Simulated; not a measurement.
# Na2WO4 (Fd-3m): Re_W, q = −2

One charge state (−2) of a substitutional impurity in Na2WO4 (Fd-3m), run in a cell of 56 host atoms with 1 W taken out and 1 Re put in.

Method: plane-wave PAW DFT, PBEsol; relaxation and single points of a defect supercell at fixed charge in a uniform background.

## Step 1: Starting point

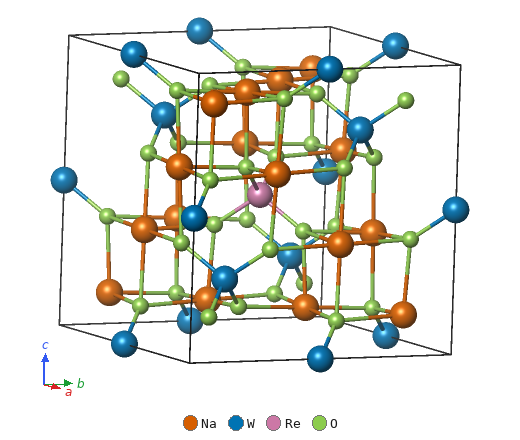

The cell as given, slightly off an axis (sodium orange, tungsten blue, rhenium pink, oxygen green). Some periodic images of atoms are drawn too.

The cell holds 56 atoms: 16 Na, 7 W, 1 Re and 32 O. Its edges and angles: a = 9.109 Å, b = 9.109 Å, c = 9.109 Å, α = 90.0°, β = 90.0°, γ = 90.0°. It derives from Na2WO4 (space group Fd-3m). Nearest the centre at fractional (0.500, 0.500, 0.500): Re24 at 0.00 Å, O53 at 1.79 Å, O42 at 1.79 Å, O47 at 1.79 Å, O52 at 1.79 Å, O25 at 3.75 Å, O31 at 3.75 Å, O26 at 3.75 Å. The cell carries charge −2.

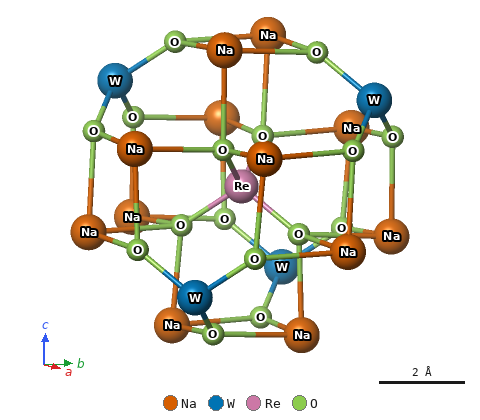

The atoms within 5 Å of the centre.

The host's dielectric constants go in as inputs: 2.87 for the electrons alone, 6.09 with the ions, computed on the host (DFPT, PBEsol).

The cell's shortest repeat is 9.1 Å.

Spin is on, and the cell's moment is fixed at 1 μB.

## Step 2: Relaxation, PBEsol

Each atom starts 0.05 Å or so off its site in a random direction: a symmetric start keeps its symmetry, and would miss off-centre moves and Jahn–Teller distortions. Forces are taken at the zone centre alone. The cell holds 2 electrons more than the neutral one, with a uniform background that keeps it neutral on the whole. The electron count is odd, so at least one spin is unpaired; this run locks the moment at 1 μB.

Input file qm2_M1.relax/input.yaml:

```yaml
crystal:
  lattice:
    - [9.10910608, 0.0, 0.0]
    - [0.0, 9.10910608, 0.0]
    - [0.0, 0.0, 9.10910608]
  atoms:
    - { symbol: Na, position: [0.125, 0.375, 0.375] }
    - { symbol: Na, position: [0.125, 0.875, 0.875] }
    - { symbol: Na, position: [0.625, 0.375, 0.875] }
    - { symbol: Na, position: [0.625, 0.875, 0.375] }
    - { symbol: Na, position: [0.375, 0.125, 0.375] }
    - { symbol: Na, position: [0.375, 0.625, 0.875] }
    - { symbol: Na, position: [0.875, 0.125, 0.875] }
    - { symbol: Na, position: [0.875, 0.625, 0.375] }
    - { symbol: Na, position: [0.375, 0.375, 0.125] }
    - { symbol: Na, position: [0.375, 0.875, 0.625] }
    - { symbol: Na, position: [0.875, 0.375, 0.625] }
    - { symbol: Na, position: [0.875, 0.875, 0.125] }
    - { symbol: Na, position: [0.125, 0.125, 0.125] }
    - { symbol: Na, position: [0.125, 0.625, 0.625] }
    - { symbol: Na, position: [0.625, 0.125, 0.625] }
    - { symbol: Na, position: [0.625, 0.625, 0.125] }
    - { symbol: W, position: [0.25, 0.25, 0.75] }
    - { symbol: W, position: [0.25, 0.75, 0.25] }
    - { symbol: W, position: [0.75, 0.25, 0.25] }
    - { symbol: W, position: [0.75, 0.75, 0.75] }
    - { symbol: W, position: [0.0, 0.0, 0.5] }
    - { symbol: W, position: [0.0, 0.5, 0.0] }
    - { symbol: W, position: [0.5, 0.0, 0.0] }
    - { symbol: Re, position: [0.5, 0.5, 0.5], spin: 1.0 }
    - { symbol: O, position: [0.36328797, 0.13671203, 0.63671203] }
    - { symbol: O, position: [0.36328797, 0.63671203, 0.13671203] }
    - { symbol: O, position: [0.86328797, 0.13671203, 0.13671203] }
    - { symbol: O, position: [0.86328797, 0.63671203, 0.63671203] }
    - { symbol: O, position: [0.13671203, 0.36328797, 0.63671203] }
    - { symbol: O, position: [0.13671203, 0.86328797, 0.13671203] }
    - { symbol: O, position: [0.63671203, 0.36328797, 0.13671203] }
    - { symbol: O, position: [0.63671203, 0.86328797, 0.63671203] }
    - { symbol: O, position: [0.13671203, 0.13671203, 0.86328797] }
    - { symbol: O, position: [0.13671203, 0.63671203, 0.36328797] }
    - { symbol: O, position: [0.63671203, 0.13671203, 0.36328797] }
    - { symbol: O, position: [0.63671203, 0.63671203, 0.86328797] }
    - { symbol: O, position: [0.36328797, 0.36328797, 0.86328797] }
    - { symbol: O, position: [0.36328797, 0.86328797, 0.36328797] }
    - { symbol: O, position: [0.86328797, 0.36328797, 0.36328797] }
    - { symbol: O, position: [0.86328797, 0.86328797, 0.86328797] }
    - { symbol: O, position: [0.38671203, 0.11328797, 0.11328797] }
    - { symbol: O, position: [0.38671203, 0.61328797, 0.61328797] }
    - { symbol: O, position: [0.88671203, 0.11328797, 0.61328797] }
    - { symbol: O, position: [0.88671203, 0.61328797, 0.11328797] }
    - { symbol: O, position: [0.11328797, 0.38671203, 0.11328797] }
    - { symbol: O, position: [0.11328797, 0.88671203, 0.61328797] }
    - { symbol: O, position: [0.61328797, 0.38671203, 0.61328797] }
    - { symbol: O, position: [0.61328797, 0.88671203, 0.11328797] }
    - { symbol: O, position: [0.11328797, 0.11328797, 0.38671203] }
    - { symbol: O, position: [0.11328797, 0.61328797, 0.88671203] }
    - { symbol: O, position: [0.61328797, 0.11328797, 0.88671203] }
    - { symbol: O, position: [0.61328797, 0.61328797, 0.38671203] }
    - { symbol: O, position: [0.38671203, 0.38671203, 0.38671203] }
    - { symbol: O, position: [0.38671203, 0.88671203, 0.88671203] }
    - { symbol: O, position: [0.88671203, 0.38671203, 0.88671203] }
    - { symbol: O, position: [0.88671203, 0.88671203, 0.38671203] }
  host:
    repeats: [1, 1, 1]
    atoms:
      - { symbol: Na, position: [0.125, 0.375, 0.375] }
      - { symbol: Na, position: [0.125, 0.875, 0.875] }
      # ... 54 more atoms of the perfect host
total_charge: -2
basis:
  ecutwfc: 420
  xc_grid: 2
hamiltonian:
  xc: pbesol
kpoints:
  mp_grid: { grid: [1, 1, 1] }
magnetization:
  spin_polarized: true
  initial_magnetization: 1
  spin_locking: { lock_magnetization: hard }
scf:
  occupations: { method: fixed }
  max_iter: 60
output:
  forces: true
  charged_corrections:
    epsilon: 2.87
    static_epsilon: 6.09
    defect_position: [0.5, 0.5, 0.5]
relax:
  f_tol: 0.02
  max_steps: 80
  random_displacement: { amplitude: 0.05, seed: 3845 }
checkpoint:
  write: "../qm2_M1.relax.run"
  compress: false
  write_wavefunctions: true
  write_every: 100000
```

Command:

```
$ dft run input.yaml --threads 4 --pin off --max-ram 6594MiB --backend cpu --events-out ev --progress --plain --runs-dir out
```

Numbers of over 12 decimals in the logs are rounded to 6 here.

Log:

```text
[... repeated set-up lines and file paths are left out, and long positions are rounded to six places ...]
Engine: dft, aarch64-unknown-linux-gnu
Pseudopotentials: kind: paw
Pseudopotential: Na, paw, valence charge 9, recommended cutoff 420 eV (normal), Na.paw
Pseudopotential: W, paw, valence charge 14, recommended cutoff 420 eV (normal), W.paw
Pseudopotential: Re, paw, valence charge 15, recommended cutoff 420 eV (normal), Re.paw
Pseudopotential: O, paw, valence charge 6, recommended cutoff 420 eV (normal), O.paw
Functional definition: PBEsol
  exchange = pbesol_x
  correlation = pbesol_c
Crystal: 56 atoms, lattice volume = 755.835 Å³
Basis set: ecut = 420 eV, 14771 PW (Γ), exchange–correlation on 128×128×128 points (8 copies of the dense FFT grid, shifted against one another)
Bands: 282, of which v1, the nominal top of the filled ones, is band 226 counted from 1 (225 counted from 0)
Symmetry: 1 space group operations
k-points: 1
Non-local potential: Na, projectors of the file, l = 0: 3, l = 1: 2, l = 2: 1
Non-local potential: W, projectors of the file, l = 0: 3, l = 1: 2, l = 2: 2, l = 3: 1
Non-local potential: Re, projectors of the file, l = 0: 3, l = 1: 2, l = 2: 2, l = 3: 1
Non-local potential: O, projectors of the file, l = 0: 2, l = 1: 2, l = 2: 1
PAW form: soft (Blöchl's): semilocal exchange-correlation on the pseudo side does not see the compensation charge
PAW frozen core: Na, regenerated for the run's functional, and the local potential with it (the file was generated under x = pbe(κ = 0.804, μ = 0.219515), c = pbe(β = 0.066725))
PAW frozen core: W, regenerated for the run's functional, and the local potential with it (the file was generated under x = pbe(κ = 0.804, μ = 0.219515), c = pbe(β = 0.066725))
PAW frozen core: Re, regenerated for the run's functional, and the local potential with it (the file was generated under x = pbe(κ = 0.804, μ = 0.219515), c = pbe(β = 0.066725))
PAW frozen core: O, regenerated for the run's functional, and the local potential with it (the file was generated under x = pbe(κ = 0.804, μ = 0.219515), c = pbe(β = 0.066725))
PAW one-centre angular grid: Na, 110 points (default); XC on 64 Gauss nodes
PAW one-centre angular grid: W, 590 points (default); XC on 64 Gauss nodes
PAW one-centre angular grid: Re, 590 points (default); XC on 64 Gauss nodes
PAW one-centre angular grid: O, 110 points (default); XC on 64 Gauss nodes
Initial density: superposition of atomic densities (chi_scale 0.1, normalization cell, long waves kept (reshape's long-wave potential 0.41 eV rms))
Starting moments: Σ|m| = 1 μB on 1 of 56 sites
Initial wavefunctions: pseudopotential atomic-orbital guess
Functional: x = pbesol(κ = 0.804, μ = 0.123457), c = pbesol(β = 0.046)
SCF iter   1: F=—  HF=-124161.565587 eV  |F-HF|=—  |Δ(HF+E_count)|=         —  Δρ=5.29e-2 (↑5.27e-2 ↓5.29e-2)  dr2=1.75e2  dr2_m=2.76e-1  M=1.000 μB ∫|m|=1.045 μB  β_m=0.30  ethr=3.10e-3  ⟨swp⟩=5.0  Hψ=1558  notcnv=0  defer=104
preconditioner: auto → Resta (q_TF=auto, 2.503 Å⁻¹)  ε∞=3.8  [insulator: Δε(μ)=0.027 eV  Ē_g=13.033 eV  n_scr=202 (ndim 8)  ℏωp=21.7 eV  f_vac=0.000  ε∞_Penn≈3.8]
spin=Collinear: Resta preconditioning applied to the charge; magnetization (m = ρ↑ − ρ↓) channel mixes plain (no charge-response kernel on spin).
SCF iter   2: F=—  HF=-124127.112089 eV  |F-HF|=—  |Δ(HF+E_count)|=    3.45e1  Δρ=3.05e-2 (↑3.05e-2 ↓2.98e-2)  dr2=5.12e1  dr2_m=3.02e-1  M=1.000 μB ∫|m|=2.599 μB  β_m=0.44  ethr=3.10e-3  ⟨swp⟩=2.5  Hψ=972  notcnv=0  defer=107
SCF iter   3: F=—  HF=-124113.006244 eV  |F-HF|=—  |Δ(HF+E_count)|=    1.41e1  Δρ=1.15e-2 (↑1.15e-2 ↓1.13e-2)  dr2=5.50e0  dr2_m=2.95e-2  M=1.000 μB ∫|m|=2.729 μB  β_m=0.54  ethr=3.10e-3  ⟨swp⟩=3.0  Hψ=993  notcnv=0  defer=102
SCF iter   4: F=—  HF=-124111.784522 eV  |F-HF|=—  |Δ(HF+E_count)|=    1.22e0  Δρ=2.33e-2 (↑2.33e-2 ↓5.26e-3)  dr2=1.34e1  dr2_m=8.64e-1  M=1.000 μB ∫|m|=1.369 μB  β_m=0.49  ethr=1.22e-3  ⟨swp⟩=2.5  Hψ=1093  notcnv=0  defer=104  recentre
SCF iter   5: F=—  HF=-124111.454530 eV  |F-HF|=—  |Δ(HF+E_count)|=   3.30e-1  Δρ=7.85e-3 (↑7.85e-3 ↓3.75e-3)  dr2=2.18e0  dr2_m=6.38e-2  M=1.000 μB ∫|m|=2.798 μB  β_m=0.49  ethr=1.22e-3  ⟨swp⟩=3.5  Hψ=954  notcnv=0  defer=101
SCF iter   6: F=—  HF=-124111.116698 eV  |F-HF|=—  |Δ(HF+E_count)|=   3.38e-1  Δρ=6.10e-3 (↑6.10e-3 ↓1.95e-3)  dr2=9.84e-1  dr2_m=5.10e-2  M=1.000 μB ∫|m|=2.811 μB  β_m=0.57  ethr=4.84e-4  ⟨swp⟩=2.5  Hψ=631  notcnv=0  defer=108
SCF iter   7: F=—  HF=-124111.027675 eV  |F-HF|=—  |Δ(HF+E_count)|=   8.90e-2  Δρ=4.38e-3 (↑4.38e-3 ↓9.48e-4)  dr2=4.89e-1  dr2_m=3.20e-2  M=1.000 μB ∫|m|=2.767 μB  β_m=0.63  ethr=2.18e-4  ⟨swp⟩=2.0  Hψ=611  notcnv=0  defer=105
SCF iter   8: F=—  HF=-124110.990504 eV  |F-HF|=—  |Δ(HF+E_count)|=   3.72e-2  Δρ=6.00e-3 (↑6.00e-3 ↓4.03e-4)  dr2=4.91e-1  dr2_m=6.11e-2  M=1.000 μB ∫|m|=1.852 μB  β_m=0.82  ethr=1.08e-4  ⟨swp⟩=3.5  Hψ=616  notcnv=0  defer=108
SCF iter   9: F=—  HF=-124110.983015 eV  |F-HF|=—  |Δ(HF+E_count)|=   7.49e-3  Δρ=1.51e-3 (↑1.51e-3 ↓6.29e-4)  dr2=3.75e-2  dr2_m=4.58e-3  M=1.000 μB ∫|m|=2.524 μB  β_m=0.82  ethr=1.08e-4  ⟨swp⟩=3.5  Hψ=553  notcnv=0  defer=106
SCF iter  10: F=—  HF=-124110.986700 eV  |F-HF|=—  |Δ(HF+E_count)|=   3.68e-3  Δρ=4.31e-3 (↑4.31e-3 ↓4.16e-4)  dr2=2.80e-1  dr2_m=3.26e-2  M=1.000 μB ∫|m|=1.976 μB  β_m=0.82  ethr=8.31e-6  ⟨swp⟩=3.5  Hψ=692  notcnv=0  defer=109
SCF iter  11: F=—  HF=-124110.985624 eV  |F-HF|=—  |Δ(HF+E_count)|=   1.08e-3  Δρ=3.81e-3 (↑3.81e-3 ↓1.56e-4)  dr2=2.25e-1  dr2_m=2.52e-2  M=1.000 μB ∫|m|=2.025 μB  β_m=0.63  ethr=8.31e-6  ⟨swp⟩=2.0  Hψ=651  notcnv=0  defer=109
SCF iter  12: F=—  HF=-124110.983457 eV  |F-HF|=—  |Δ(HF+E_count)|=   2.17e-3  Δρ=2.48e-3 (↑2.48e-3 ↓1.05e-4)  dr2=1.08e-1  dr2_m=1.06e-2  M=1.000 μB ∫|m|=2.131 μB  β_m=0.62  ethr=8.31e-6  ⟨swp⟩=4.0  Hψ=706  notcnv=0  defer=109
SCF iter  13: F=—  HF=-124110.982200 eV  |F-HF|=—  |Δ(HF+E_count)|=   1.26e-3  Δρ=7.38e-4 (↑7.38e-4 ↓1.03e-4)  dr2=9.83e-3  dr2_m=9.24e-4  M=1.000 μB ∫|m|=2.465 μB  β_m=0.52  ethr=8.31e-6  ⟨swp⟩=1.5  Hψ=598  notcnv=0  defer=109
SCF iter  14: F=—  HF=-124110.983892 eV  |F-HF|=—  |Δ(HF+E_count)|=   1.69e-3  Δρ=3.19e-4 (↑3.19e-4 ↓3.49e-5)  dr2=1.74e-3  dr2_m=1.79e-4  M=1.000 μB ∫|m|=2.421 μB  β_m=0.70  ethr=2.18e-6  ⟨swp⟩=1.0  Hψ=516  notcnv=0  defer=105
SCF iter  15: F=—  HF=-124110.983861 eV  |F-HF|=—  |Δ(HF+E_count)|=   3.07e-5  Δρ=9.52e-5 (↑9.52e-5 ↓2.63e-5)  dr2=1.50e-4  dr2_m=1.49e-5  M=1.000 μB ∫|m|=2.397 μB  β_m=0.65  ethr=3.86e-7  ⟨swp⟩=1.0  Hψ=468  notcnv=0  defer=105
[...]
relax step   5: F+E_penalty+E_count = -124112.24091488 eV  Δ(F+E_penalty+E_count) = -5.672e-3 eV  max|allowed force component| = 1.313e-1 eV/Å  Δτ_max = 0.0327 Å  (8 SCF iters, dr2 threshold 7.29e-7 eV, accepted)
relax step   6: F+E_penalty+E_count = -124112.12075791 eV  Δ(F+E_penalty+E_count) = +1.202e-1 eV  max|allowed force component| = 2.049e0 eV/Å  Δτ_max = 0.1932 Å  (11 SCF iters, dr2 threshold 1.08e-6 eV, rejected (line search))
relax step   7: F+E_penalty+E_count = -124112.24815898 eV  Δ(F+E_penalty+E_count) = -7.244e-3 eV  max|allowed force component| = 2.378e-1 eV/Å  Δτ_max = 0.0191 Å  (12 SCF iters, accepted)
relax step   8: F+E_penalty+E_count = -124112.25486523 eV  Δ(F+E_penalty+E_count) = -6.706e-3 eV  max|allowed force component| = 3.141e-1 eV/Å  Δτ_max = 0.1000 Å  (8 SCF iters, dr2 threshold 5.65e-5 eV, accepted)
relax step   9: F+E_penalty+E_count = -124112.26303030 eV  Δ(F+E_penalty+E_count) = -8.165e-3 eV  max|allowed force component| = 1.939e-1 eV/Å  Δτ_max = 0.0494 Å  (6 SCF iters, dr2 threshold 9.87e-5 eV, accepted)
relax step  10: F+E_penalty+E_count = -124112.26825796 eV  Δ(F+E_penalty+E_count) = -5.228e-3 eV  max|allowed force component| = 7.734e-2 eV/Å  Δτ_max = 0.0190 Å  (6 SCF iters, dr2 threshold 1.43e-5 eV, accepted)
relax step  11: F+E_penalty+E_count = -124112.27192355 eV  Δ(F+E_penalty+E_count) = -3.666e-3 eV  max|allowed force component| = 1.358e-1 eV/Å  Δτ_max = 0.0342 Å  (10 SCF iters, dr2 threshold 9.52e-7 eV, accepted)
relax step  12: F+E_penalty+E_count = -124112.27320738 eV  Δ(F+E_penalty+E_count) = -1.284e-3 eV  max|allowed force component| = 1.892e-2 eV/Å  Δτ_max = 0.0107 Å  (7 SCF iters, dr2 threshold 2.93e-6 eV, accepted)
iter 1 solved again at ethr=1.03e-10 eV; its pass at ethr=3.10e-3 eV (dr2=4.66e-7 eV) is discarded
SCF iter   1: F=—  HF=-124112.273208 eV  |F-HF|=—  |Δ(HF+E_count)|=         —  Δρ=4.57e-6 (↑4.10e-6 ↓4.57e-6)  dr2=4.64e-7  dr2_m=1.86e-8  M=1.000 μB ∫|m|=2.214 μB  β_m=0.30  ethr=1.03e-10  ⟨swp⟩=1.0  Hψ=1366  notcnv=0  defer=87
SCF iter   2: F=—  HF=-124112.273208 eV  |F-HF|=—  |Δ(HF+E_count)|=   1.75e-8  Δρ=2.34e-6 (↑2.34e-6 ↓2.34e-6)  dr2=1.07e-7  dr2_m=1.28e-8  M=1.000 μB ∫|m|=2.215 μB  β_m=0.39  ethr=1.03e-10  ⟨swp⟩=2.0  Hψ=680  notcnv=0  defer=87
iter 3 did not close the SCF: its close was put off for a magnetic moment that had not settled (scf_convergence_deferred on its scf_iter line)
SCF iter   3: F=-124112.273208 eV  HF=-124112.273208 eV  |F-HF|=2.73e-8  |Δ(HF+E_count)|=   4.11e-8  Δρ=1.61e-6 (↑1.61e-6 ↓1.43e-6)  dr2=4.84e-8  dr2_m=6.40e-9  M=1.000 μB ∫|m|=2.215 μB  β_m=0.65  ethr=2.22e-11  ⟨swp⟩=3.0  Hψ=1424  notcnv=0
SCF iter   4: F=-124112.273208 eV  HF=-124112.273208 eV  |F-HF|=4.64e-8  |Δ(HF+E_count)|=   4.19e-8  Δρ=1.08e-6 (↑8.01e-7 ↓1.08e-6)  dr2=5.27e-8  dr2_m=5.22e-10  M=1.000 μB ∫|m|=2.215 μB  ethr=1.07e-11  ⟨swp⟩=1.5  Hψ=1501  notcnv=0
SCF 13 converged in 4 iterations: F = -124112.273208 eV  dr2 = 5.27e-8
relax step  13: F+E_penalty+E_count = -124112.27320759 eV  Δ(F+E_penalty+E_count) = -2.102e-7 eV  max|allowed force component| = 1.892e-2 eV/Å  Δτ_max = 0.0000 Å  (4 SCF iters, accepted)
NSCF: frozen V_eff on 1 k-points
the band table was solved once a step of the walk had ended and its energy, with any forces and stress, was formed, with the checks that follow a solve (2186 applications of the Hamiltonian). They found nothing against the state; [...]
SCF converged after 4 iterations
Magnetization: 1.0000 μB (226.0000 up, 225.0000 down)
Absolute magnetization: 2.2266 μB (∫|ρ↑−ρ↓|, with the PAW one-centre terms)
Spin contamination: 0.4597 ħ² per cell (⟨S²⟩ above its minimum at these occupations)
Per-site moments (μB) at R_I (Å): [(-0.000535374, 0.960591), (-0.00328949, 0.977968), (-0.000569411, 0.960126), [... 53 left out ...]
Free energy (F): -124112.273208 eV
Harris-Foulkes:  -124112.273208 eV  (|F-HF|=4.64e-8)
Internal energy: -124112.273208 eV  (E = F + TS)
E sigma→0 (E₀):  -124112.273208 eV
Fermi energy:    9.130348 (↑ 8.950439, ↓ 9.130348) eV
--- Per-component energies (eV) ---
  E_band       = -5818.996224
  E_kinetic    = 11208.577589
  E_local      = -40425.098163  (includes V_loc(G=0)·N_el)
  E_nonlocal   = 3475.368715
  E_hartree    = 14234.069711
  E_xc         = -5202.629977
  E_vxc        = -5756.713067  (∫ρ·V_xc dr)
  E_paw        = -76507.362268  (= ΣΔE_a)
  E_vpaw       = -2789.355200  (= ΣTr[D̂ρ^β])
  E_aug_tail   = 0.078578  (compensation charges beyond the density's cutoff)
  E_ewald      = -30899.067513
  E_core_change = 3.790120  (= ΣΔE_core)
  E_smearing   = -0.000000  (= −TS)
  E_closure    = -0.000000  (closes the sum)
  E_deformation_potential = -28.447518  (in the stress; not in F)
  Σ components = -124112.273208   (vs F -124112.273208, Δ=0.00e0)
--- Forces (eV/Å), atoms counted from 1 ---
  atom   1  Na    -0.00234896    -0.00176898    -0.00076826
  atom   2  Na     0.00103752    -0.00042383    -0.00155800
  [... 21 atoms left out ...]
  atom  24  Re    -0.00422050     0.01175894    -0.00850122
  [... 1 atom left out ...]
  atom  26  O      0.00006836     0.00021197     0.00098025
  [... 4 atoms left out ...]
  atom  31  O     -0.00232573     0.00029767    -0.00017684
  [... 4 atoms left out ...]
  atom  36  O      0.00013151     0.00160853    -0.00159618
  atom  37  O      0.00221554     0.00037606     0.00425004
  [... 1 atom left out ...]
  atom  39  O      0.01050219     0.00468864     0.00349235
  [... 2 atoms left out ...]
  atom  42  O      0.00027924     0.00857909     0.00324811
  [... 4 atoms left out ...]
  atom  47  O      0.00513268    -0.01892131     0.00908464
  [... 4 atoms left out ...]
  atom  52  O      0.00112531     0.00819454     0.00128181
  atom  53  O     -0.00183543    -0.01443070    -0.00038211
  [... 3 atoms left out ...]
  max |Σ_I F_I| component: 5.73e-5 eV/Å
--- Charged-cell corrections in eV (Makov–Payne, q = -2.000 e, ε = 6.090) ---
  F (periodic)     = -124112.273208  (uncorrected; the corrections below are reported, never added to it)
  E_corr1          = +1.472969  (monopole, q²α_M/2εL)
  F Makov-Payne    = -124110.800239  (F + E_corr1; no measured alignment; for a localised charge, not one spread in a band: unchecked)
  no potential alignment in this run, which stands beside a crystal: run the host's input off dft write-host-input, and read the two finished runs by dft place-levels (neither reads a slab, a wire or a sheet, whose cell leaves a vacuum)
--- Band table (eV) ---
  k-point 0 ↑: bands = ["-73.5017", "-68.6093", "-68.6061", "-68.6054", [... 274 left out ...] "14.3826", "14.3877", "14.3922", "14.4000"]
  k-point 0 ↓: bands = ["-72.9721", "-68.6085", "-68.6024", "-68.6017", [... 274 left out ...] "14.3477", "14.3606", "14.3769", "14.3791"]
--- Relaxed structure (13 steps of the walk, 12 accepted, 0 SCFs on fresh bases) ---
  F+E_penalty+E_count = -124112.27320759 eV   max|allowed force component| = 1.892e-2 eV/Å
  atoms:
    - { symbol: Na, position: [0.127995, 0.376502, 0.376327] }
    - { symbol: Na, position: [0.126254, 0.875114, 0.872890] }
    [... 21 atoms left out ...]
    - { symbol: Re, position: [0.499167, 0.484545, 0.499921] }
    [... 1 atom left out ...]
    - { symbol: O, position: [0.359440, 0.638570, 0.132416] }
    [... 4 atoms left out ...]
    - { symbol: O, position: [0.637286, 0.364765, 0.133172] }
    [... 4 atoms left out ...]
    - { symbol: O, position: [0.639016, 0.638503, 0.867373] }
    - { symbol: O, position: [0.361302, 0.364881, 0.866439] }
    [... 1 atom left out ...]
    - { symbol: O, position: [0.865596, 0.364786, 0.362050] }
    [... 2 atoms left out ...]
    - { symbol: O, position: [0.396218, 0.629262, 0.602963] }
    [... 4 atoms left out ...]
    - { symbol: O, position: [0.615054, 0.370810, 0.615742] }
    [... 4 atoms left out ...]
    - { symbol: O, position: [0.602014, 0.629179, 0.396601] }
    - { symbol: O, position: [0.383466, 0.370784, 0.383859] }
    [... 3 atoms left out ...]
```

Run time: 1.8 min. Hardware: 4 threads of Arm Neoverse V2, shared host; peak memory 1.6 GiB; 7.1 min of CPU time.

[end of part 1 of 2]

[Logs are printed without paths, hosts, clocks, repeated set-up lines and the standing remarks that a program may print on its own settings, such as how far it seeks lower states.]

[Hosts, paths, dates, database ids (printed as entryN), source tags and the programs' standing remarks are cut or masked in the printed files.]

[A defect's name tells the site on which it was built; relaxed atoms can leave that site.]

[For some hosts the program warned that the k-mesh of the response run may be too coarse for force constants and the static dielectric constant; such warnings are not shown here.]
